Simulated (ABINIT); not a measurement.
## Run report: MgI2, G0W0 calculation (part 1 of 3)

- system: MgI2 (P-3m1, 3 atoms in the cell)
- method: Kohn-Sham DFT of a periodic cell, LDA, HGH LDA, G0W0, no spin polarisation (ABINIT 10.8.3)

The structure derives from an entry of the Crystallography Open Database.

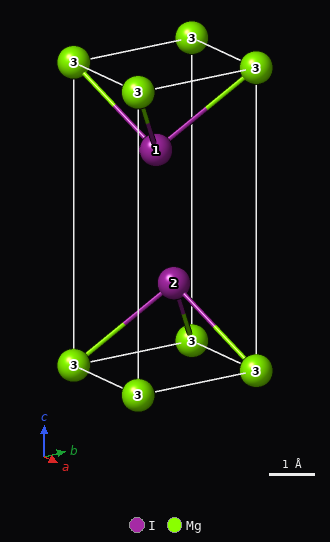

Figure 1. The structure (ball-and-stick view of the cell of the calculation, seen slightly off an axis; atoms are numbered from 1 in the order of the input). An atom can appear more than once, as a periodic image. Near neighbours in the periodic cell (some may lie outside the picture): I has 3 Mg at 2.94 Å; Mg has 6 I at 2.94 Å.

### Key numbers

- outcome: converged
- space group (tolerance 0.01 Å): P-3m1 (164)
- electrons treated: 16
- quasiparticle gap: 4.94 eV
- gap on the k-point mesh: 3.42 eV
- hardware: 1 thread of Arm Neoverse V1, 24 GiB of memory available, shared host
- wall time: 2.6 min
- peak memory: 0.35 GiB

### Notes

Points of doubt noted for this run: k mesh coarse for many body.

### The input
```
# Datasets
ndtset 4

# Pseudopotentials
pp_dirpath "./"
pseudos "I.hgh, Mg.hgh"

# Structure
acell 7.823466156 7.823466156 13.0013157374
rprim
     1.0000000000     0.0000000000     0.0000000000
    -0.5000000000     0.8660254038     0.0000000000
     0.0000000000     0.0000000000     1.0000000000
ntypat 2
znucl 53 12
natom 3
typat 1 1 2
xred
            2/3            1/3            3/4
            1/3            2/3            1/4
            0.0            0.0            0.0

# Plane-wave basis
ecut 489.804952 eV

# k points
kptopt 1
ngkpt 5 5 2
nshiftk 1
shiftk 0.0 0.0 0.0
istwfk *1

# Exchange and correlation
ixc 7

# Bands and occupations
occopt 1

# SCF cycle
nstep 80
diemac 6.0

# Output
iomode 3
prteig 0
prtebands 0

# Dataset 1: ground state
nband1 8
tolvrs1 1.0e-12
prtden1 1
prtwf1 0

# Dataset 2: empty bands at fixed density
iscf2 -2
getden2 1
nband2 92
nbdbuf2 8
tolwfr2 1.0e-12
nstep2 120
prtden2 0

# Dataset 3: screening
optdriver3 3
getwfk3 2
nband3 84
ecuteps3 4.0
ecutwfn3 16.0
inclvkb3 2
ppmodel3 1

# Dataset 4: self-energy
optdriver4 4
getwfk4 2
nband4 84
ecuteps4 4.0
ecutsigx4 18.0
ecutwfn4 18.0
symsigma4 1
getscr4 3
ppmodel4 1
gw_qprange4 0
```

Launch command:
```bash
abinit run.abi > log 2>&1
```

### What the program printed
```
.Version 10.8.3 of ABINIT
 DATASET    1 : space group P-3 m 1 (#164); Bravais hP (primitive hexag.)
================================================================================
 Values of the parameters that define the memory need for DATASET  1.
     intxc =       0    ionmov =       0      iscf =       7    lmnmax =       6
     lnmax =       6     mgfft =      50  mpssoang =       3    mqgrid =    3001
     natom =       3  nloc_mem =       1    nspden =       1   nspinor =       1
    nsppol =       1      nsym =      12    n1xccc =       0    ntypat =       2
    occopt =       1   xclevel =       1
       mpw =        2551          nfft =       45000          nkpt =          10
================================================================================
================================================================================

 DATASET    2 : space group P-3 m 1 (#164); Bravais hP (primitive hexag.)
================================================================================
 Values of the parameters that define the memory need for DATASET  2.
     intxc =       0    ionmov =       0      iscf =      -2    lmnmax =       6
     lnmax =       6     mgfft =      50  mpssoang =       3    mqgrid =    3001
     natom =       3  nloc_mem =       1    nspden =       1   nspinor =       1
    nsppol =       1      nsym =      12    n1xccc =       0    ntypat =       2
    occopt =       1   xclevel =       1
       mpw =        2551          nfft =       45000          nkpt =          10
================================================================================
================================================================================

 DATASET    3 : space group P-3 m 1 (#164); Bravais hP (primitive hexag.)
================================================================================
 Values of the parameters that define the memory need for DATASET  3.
     intxc =       0    ionmov =       0      iscf =       7    lmnmax =       6
     lnmax =       6     mgfft =      48  mpssoang =       3    mqgrid =    3001
     natom =       3  nloc_mem =       1    nspden =       1   nspinor =       1
    nsppol =       1      nsym =      12    n1xccc =       0    ntypat =       2
    occopt =       1   xclevel =       1
       mpw =        2130          nfft =       43200          nkpt =          10
================================================================================
================================================================================

 DATASET    4 : space group P-3 m 1 (#164); Bravais hP (primitive hexag.)
================================================================================
 Values of the parameters that define the memory need for DATASET  4.
     intxc =       0    ionmov =       0      iscf =       7    lmnmax =       6
     lnmax =       6     mgfft =      50  mpssoang =       3    mqgrid =    3001
     natom =       3  nloc_mem =       1    nspden =       1   nspinor =       1
    nsppol =       1      nsym =      12    n1xccc =       0    ntypat =       2
    occopt =       1   xclevel =       1
       mpw =        2551          nfft =       45000          nkpt =          10
================================================================================
================================================================================

--------------------------------------------------------------------------------
------------- Echo of variables that govern the present computation ------------
--------------------------------------------------------------------------------
 -outvars: echo values of preprocessed input variables --------
            acell      7.8234661560E+00  7.8234661560E+00  1.3001315737E+01 Bohr
              amu      1.26904470E+02  2.43050000E+01
           diemac      6.00000000E+00
             ecut1     1.80000000E+01 Hartree
             ecut2     1.80000000E+01 Hartree
             ecut3     1.60000000E+01 Hartree
             ecut4     1.80000000E+01 Hartree
          ecuteps1     0.00000000E+00 Hartree
          ecuteps2     0.00000000E+00 Hartree
          ecuteps3     4.00000000E+00 Hartree
          ecuteps4     4.00000000E+00 Hartree
         ecutsigx1     0.00000000E+00 Hartree
         ecutsigx2     0.00000000E+00 Hartree
         ecutsigx3     0.00000000E+00 Hartree
         ecutsigx4     1.80000000E+01 Hartree
          ecutwfn1     0.00000000E+00 Hartree
          ecutwfn2     0.00000000E+00 Hartree
          ecutwfn3     1.60000000E+01 Hartree
          ecutwfn4     1.80000000E+01 Hartree
           getden1          0
           getden2          1
           getden3          0
           getden4          0
           getscr1          0
           getscr2          0
           getscr3          0
           getscr4          3
           getwfk1          0
           getwfk2          0
           getwfk3          2
           getwfk4          2
             iscf1          7
             iscf2         -2
             iscf3          7
             iscf4          7
              ixc           7
           jdtset        1    2    3    4
         kptrlatt        5    0    0      0    5    0      0    0    2
          kptrlen      2.60026315E+01
            natom           3
            nband1          8
            nband2         92
            nband3         84
            nband4         84
           nbdbuf1          0
           nbdbuf2          8
           nbdbuf3          0
           nbdbuf4          0
           ndtset           4
            ngfft1         30      30      50
            ngfft2         30      30      50
            ngfft3         30      30      48
            ngfft4         30      30      50
             nkpt          10
           npweps1          0
           npweps2          0
           npweps3        263
           npweps4        263
          npwsigx1          0
          npwsigx2          0
          npwsigx3          0
          npwsigx4       2551
            nstep1         80
            nstep2        120
            nstep3         80
            nstep4         80
             nsym          12
           ntypat           2
        optdriver1          0
        optdriver2          0
        optdriver3          3
        optdriver4          4
           prtden1          1
           prtden2          0
           prtden3          1
           prtden4          1
        prtebands           0
           prteig           0
            prtwf1          0
            prtwf2          1
            prtwf3          1
            prtwf4          1
            rprim      1.0000000000E+00  0.0000000000E+00  0.0000000000E+00
                      -5.0000000000E-01  8.6602540380E-01  0.0000000000E+00
                       0.0000000000E+00  0.0000000000E+00  1.0000000000E+00
          spgroup         164
           tolvrs1     1.00000000E-12
           tolvrs2     0.00000000E+00
           tolvrs3     0.00000000E+00
           tolvrs4     0.00000000E+00
           tolwfr1     0.00000000E+00
           tolwfr2     1.00000000E-12
           tolwfr3     0.00000000E+00
           tolwfr4     0.00000000E+00
            typat      1  1  2
           xangst      2.0699999986E+00  1.1951150564E+00  5.1599999965E+00
                       6.9142978109E-18  2.3902301129E+00  1.7199999988E+00
                       0.0000000000E+00  0.0000000000E+00  0.0000000000E+00
            xcart      3.9117330780E+00  2.2584401456E+00  9.7509868031E+00
                       1.3066129216E-17  4.5168802912E+00  3.2503289344E+00
                       0.0000000000E+00  0.0000000000E+00  0.0000000000E+00
             xred      6.6666666667E-01  3.3333333333E-01  7.5000000000E-01
                       3.3333333333E-01  6.6666666667E-01  2.5000000000E-01
                       0.0000000000E+00  0.0000000000E+00  0.0000000000E+00
            znucl       53.00000   12.00000

================================================================================

 chkinp: Checking input parameters for consistency, jdtset=   1.

 chkinp: Checking input parameters for consistency, jdtset=   2.

 chkinp: Checking input parameters for consistency, jdtset=   3.

 chkinp: Checking input parameters for consistency, jdtset=   4.

================================================================================
== DATASET  1 ==================================================================

--- !DatasetInfo
iteration_state: {dtset: 1, }
dimensions: {natom: 3, nkpt: 10, mband: 8, nsppol: 1, nspinor: 1, nspden: 1, mpw: 2551, }
cutoff_energies: {ecut:  18.0, pawecutdg:  -1.0, }
electrons: {nelect:   1.60000000E+01, charge:   0.00000000E+00, occopt:   1.00000000E+00, tsmear:   1.00000000E-02, }
meta: {optdriver: 0, ionmov: 0, optcell: 0, iscf: 7, paral_kgb: 0, }
...

 Exchange-correlation functional for the present dataset will be:
  LDA: Perdew-Wang 92 LSD fit to Ceperley-Alder data - ixc=7
  J.P.Perdew and Y.Wang, PRB 45, 13244 (1992)

 Real(R)+Recip(G) space primitive vectors, cartesian coordinates (Bohr,Bohr^-1):
 R(1)=  7.8234662  0.0000000  0.0000000  G(1)=  0.1278206  0.0737972  0.0000000
 R(2)= -3.9117331  6.7753204  0.0000000  G(2)=  0.0000000  0.1475945  0.0000000
 R(3)=  0.0000000  0.0000000 13.0013157  G(3)=  0.0000000  0.0000000  0.0769153
 Unit cell volume ucvol=  6.8915411E+02 bohr^3
 Angles (23,13,12)=  9.00000000E+01  9.00000000E+01  1.20000000E+02 degrees

 getcut: wavevector=  0.0000  0.0000  0.0000  ngfft=  30  30  50
         ecut(hartree)=     18.000   => boxcut(ratio)=   2.00929

--- Pseudopotential description ------------------------------------------------
- pspini: atom type   1  psp file is ./I.hgh
  53.00000   7.00000     10605                znucl, zion, pspdat
    3    1    2    0      2001   0.00000      pspcod,pspxc,lmax,lloc,mmax,r2well

 pspatm : COMMENT -
  the projectors are not normalized,
  so that the KB energies are not consistent with
  definition in PRB44, 8503 (1991).
  However, this does not influence the results obtained hereafter.

- pspini: atom type   2  psp file is ./Mg.hgh
  12.00000   2.00000     10605                znucl, zion, pspdat
    3    1    1    0      2001   0.00000      pspcod,pspxc,lmax,lloc,mmax,r2well

 pspatm : COMMENT -
  the projectors are not normalized,
  so that the KB energies are not consistent with
  definition in PRB44, 8503 (1991).
  However, this does not influence the results obtained hereafter.

   1.62460434E+03                                ecore*ucvol(ha*bohr**3)
--------------------------------------------------------------------------------

================================================================================

--- !BeginCycle
iteration_state: {dtset: 1, }
solver: {iscf: 7, nstep: 80, nline: 4, wfoptalg: 0, }
tolerances: {tolvrs: 1.00E-12, }
...

     iter   Etot(hartree)      deltaE(h)  residm     vres2
 ETOT  1  -24.065179894224    -2.407E+01 9.588E-02 7.950E+01
 ETOT  2  -24.106896361939    -4.172E-02 1.432E-05 9.324E+00
 ETOT  3  -24.108542126634    -1.646E-03 3.667E-05 8.832E-01
 ETOT  4  -24.108628689302    -8.656E-05 7.259E-07 4.835E-02
 ETOT  5  -24.108633794143    -5.105E-06 4.443E-08 4.087E-04
 ETOT  6  -24.108633858345    -6.420E-08 5.660E-10 1.456E-05
 ETOT  7  -24.108633860114    -1.769E-09 1.876E-11 3.335E-07
 ETOT  8  -24.108633860152    -3.768E-11 1.609E-13 8.032E-09
 ETOT  9  -24.108633860153    -1.258E-12 5.267E-15 1.018E-10
 ETOT 10  -24.108633860153    -2.132E-14 7.908E-17 6.977E-13

 At SCF step   10       vres2   =  6.98E-13 < tolvrs=  1.00E-12 =>converged.

 Cartesian components of stress tensor (hartree/bohr^3)
  sigma(1 1)=  6.57418298E-05  sigma(3 2)=  0.00000000E+00
  sigma(2 2)=  6.57418297E-05  sigma(3 1)=  0.00000000E+00
  sigma(3 3)=  8.82483855E-05  sigma(2 1)=  0.00000000E+00

--- !ResultsGS
iteration_state: {dtset: 1, }
comment   : Summary of ground state results
lattice_vectors:
- [  7.8234662,   0.0000000,   0.0000000, ]
- [ -3.9117331,   6.7753204,   0.0000000, ]
- [  0.0000000,   0.0000000,  13.0013157, ]
lattice_lengths: [   7.82347,    7.82347,   13.00132, ]
lattice_angles: [ 90.000,  90.000, 120.000, ] # degrees, (23, 13, 12)
lattice_volume:   6.8915411E+02
convergence: {deltae: -2.132E-14, res2:  6.977E-13, residm:  7.908E-17, diffor: null, }
etotal    :  -2.41086339E+01
entropy   :   0.00000000E+00
fermie    :  -4.90250961E-02
cartesian_stress_tensor: # hartree/bohr^3
- [  6.57418298E-05,   0.00000000E+00,   0.00000000E+00, ]
- [  0.00000000E+00,   6.57418297E-05,   0.00000000E+00, ]
- [  0.00000000E+00,   0.00000000E+00,   8.82483855E-05, ]
pressure_GPa:  -2.1549E+00
xred      :
- [  6.6667E-01,   3.3333E-01,   7.5000E-01,  I]
- [  3.3333E-01,   6.6667E-01,   2.5000E-01,  I]
- [  0.0000E+00,   0.0000E+00,   0.0000E+00, Mg]
cartesian_forces: # hartree/bohr
- [  4.58900641E-29,   1.19225884E-28,   7.21002304E-03, ]
- [ -5.73625801E-29,  -1.78838826E-28,  -7.21002304E-03, ]
- [  1.14725160E-29,   5.96129419E-29,  -0.00000000E+00, ]
force_length_stats: {min:   6.07068486E-29, max:   7.21002304E-03, mean:   4.80668203E-03, }
...

 Integrated electronic density in atomic spheres:
 ------------------------------------------------
 Atom  Sphere_radius  Integrated_density
    1        2.00000          2.88557024
    2        2.00000          2.88557024
    3        2.00000          0.26906573
================================================================================

 ----iterations are completed or convergence reached----

 Mean square residual over all n,k,spin=   30.008E-18; max=  79.077E-18
 reduced coordinates (array xred) for    3 atoms
       0.666666666667      0.333333333333      0.750000000000
       0.333333333333      0.666666666667      0.250000000000
       0.000000000000      0.000000000000      0.000000000000
 rms dE/dt=  4.4189E-02; max dE/dt=  9.3740E-02; dE/dt below (all hartree)
    1      -0.000000000000     -0.000000000000     -0.093739786011
    2       0.000000000000      0.000000000000      0.093739786011
    3       0.000000000000      0.000000000000      0.000000000000

 cartesian coordinates (angstrom) at end:
    1      2.06999999860874     1.19511505644075     5.15999999648936
    2      0.00000000000000     2.39023011288151     1.71999999882979
    3      0.00000000000000     0.00000000000000     0.00000000000000

 cartesian forces (hartree/bohr) at end:
    1      0.00000000000000     0.00000000000000     0.00721002303951
    2     -0.00000000000000    -0.00000000000000    -0.00721002303951
    3      0.00000000000000     0.00000000000000    -0.00000000000000
 frms,max,avg= 3.3988375E-03 7.2100230E-03   0.000E+00  0.000E+00  0.000E+00 h/b

 cartesian forces (eV/Angstrom) at end:
    1      0.00000000000000     0.00000000000000     0.37075429149506
    2     -0.00000000000000    -0.00000000000000    -0.37075429149506
    3      0.00000000000000     0.00000000000000    -0.00000000000000
 frms,max,avg= 1.7477525E-01 3.7075429E-01   0.000E+00  0.000E+00  0.000E+00 e/A
 length scales=  7.823466156000  7.823466156000 13.001315737400 bohr
              =  4.139999997217  4.139999997217  6.879999995319 angstroms
 Fermi (or HOMO) energy (hartree) =  -0.04903   Average Vxc (hartree)=  -0.29378
 Eigenvalues (hartree) for nkpt=  10  k points:
 kpt#   1, nband=  8, wtk=  0.02000, kpt=  0.0000  0.0000  0.0000 (reduced coord)
  -0.49391   -0.46914   -0.18247   -0.06229   -0.06229   -0.04976   -0.04903   -0.04903
 prteigrs : prtvol=0 or 1, do not print more k-points.

--- !EnergyTerms
iteration_state     : {dtset: 1, }
comment             : Components of total free energy in Hartree
kinetic             :  7.06238810892698E+00
hartree             :  2.67264950493922E+00
xc                  : -4.95079525222393E+00
Ewald energy        : -2.21240633432197E+01
psp_core            :  2.35738901286143E+00
local_psp           : -8.69375400258990E+00
non_local_psp       : -4.32447888846975E-01
total_energy        : -2.41086338601529E+01
total_energy_eV     : -6.56029347831556E+02
band_energy         : -3.17938528752445E+00
...

 Cartesian components of stress tensor (hartree/bohr^3)
  sigma(1 1)=  6.57418298E-05  sigma(3 2)=  0.00000000E+00
  sigma(2 2)=  6.57418297E-05  sigma(3 1)=  0.00000000E+00
  sigma(3 3)=  8.82483855E-05  sigma(2 1)=  0.00000000E+00

-Cartesian components of stress tensor (GPa)         [Pressure= -2.1549E+00 GPa]
- sigma(1 1)=  1.93419141E+00  sigma(3 2)=  0.00000000E+00
- sigma(2 2)=  1.93419141E+00  sigma(3 1)=  0.00000000E+00
- sigma(3 3)=  2.59635714E+00  sigma(2 1)=  0.00000000E+00
```
